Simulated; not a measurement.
# Formation energy of La_Zr in ZrO₂

La on a Zr site (La_Zr) in ZrO₂ (P2₁/c), in a supercell of 96 atoms. The energies are r²SCAN results of an electronic-structure code. Formation energies are given with chemical potentials of the pure elements. For Zr that is the Zr-rich limit. Other conditions shift all charge states alike, by an amount that depends on the compounds of La too. The solid line is the lowest formation energy, dotted lines continue each charge state, and the slope is the charge.

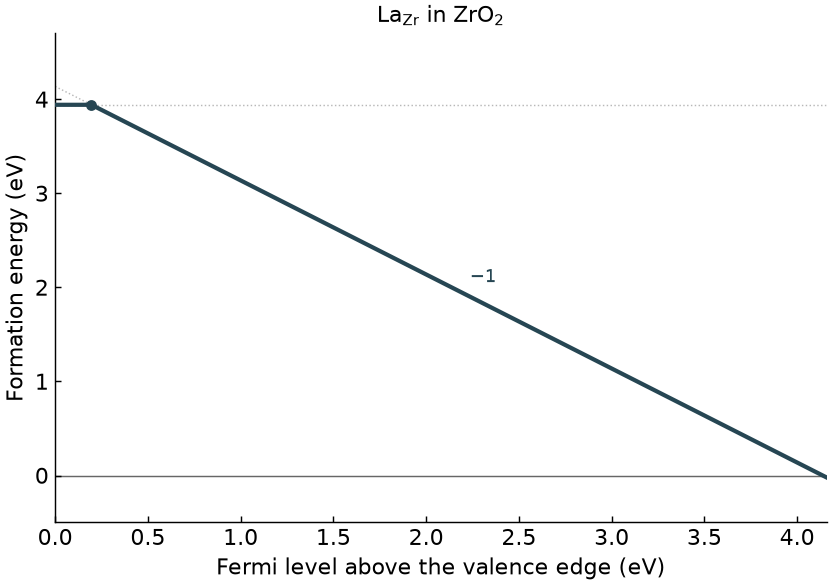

As the Fermi level rises through the gap, the lowest state goes 0 → −1. The transition level is ε(0/−1) = 0.20 eV above the valence edge. ε(0/−1) lies so close to a band edge that a cell of 96 atoms can't tell it from a shallow level. The formation energy is negative above about 4.1 eV; the crystal would take up the defect until the Fermi level leaves that range.

| charge state | formation energy at the valence edge (eV) | at the conduction edge (eV) |
| --- | --- | --- |
| 0 | 3.94 | 3.94 |
| −1 | 4.14 | −0.02 |

Charge states from +1 to −1 were run. In charge state +1 carriers would sit in a band of the host, so it is left out. The gap is 4.16 eV in r²SCAN, as a rule still less than the measured one. The chemical potential of La is that of the pure element; where a compound with the host's elements holds it more firmly, the true limit is lower, which raises all these energies alike and leaves the levels alone.

Values given without a source come from calculations.

Wall times in the study that this comes from, which may hold more runs than are used here, all on 8 threads of Arm Neoverse V1, shared host:

| run | level | formula | atoms | charge | k-mesh | cutoff | runs | wall time |
| --- | --- | --- | --- | --- | --- | --- | --- | --- |
| relaxation of atoms | r2SCAN | LaZr31O64 | 96 | -1 | 1×1×1 | 500 eV | 1 | 4.1 min |
| relaxation of atoms | r2SCAN, spin-polarised | LaZr31O64 | 96 | 0 | 1×1×1 | 500 eV | 1 | 14 min |
| relaxation of atoms | r2SCAN | LaZr31O64 | 96 | +1 | 1×1×1 | 500 eV | 1 | 6.7 min |
| relaxation of atoms | r2SCAN, spin-polarised | LaZr31O64 | 96 | +1 | 1×1×1 | 500 eV | 1 | 14 min |
| relaxation of atoms and bands | r2SCAN | ZrO2 | 12 | 0 | 2×2×2 | 500 eV | 1 | 38 s |
| SCF, from a saved state | r2SCAN | LaZr31O64 | 96 | -1 | 2×2×2 | 500 eV | 1 | 3.1 min |
| SCF, from a saved state | r2SCAN, spin-polarised | LaZr31O64 | 96 | 0 | 2×2×2 | 500 eV | 3 | 8 to 9.2 min each |
| SCF and fields at the nuclei, from a saved state | r2SCAN, spin-polarised | LaZr31O64 | 96 | 0 | 2×2×2 | 500 eV | 1 | 6.7 min |
| SCF, from a saved state | r2SCAN | LaZr31O64 | 96 | +1 | 2×2×2 | 500 eV | 1 | 4.6 min |
| SCF and fields at the nuclei, from a saved state | r2SCAN, spin-polarised | LaZr31O64 | 96 | +1 | 2×2×2 | 500 eV | 1 | 7.3 min |
| SCF and bands | r2SCAN | ZrO2 | 12 | 0 | 4×4×4 | 500 eV | 1 | 25 s |
| place-levels (post-processing) | r2SCAN | LaZr31O64 | 96 | 0 | – | – | 1 | 0.57 s |

Each time is that of one step. Some steps read the files of earlier runs, which need not all be listed here.
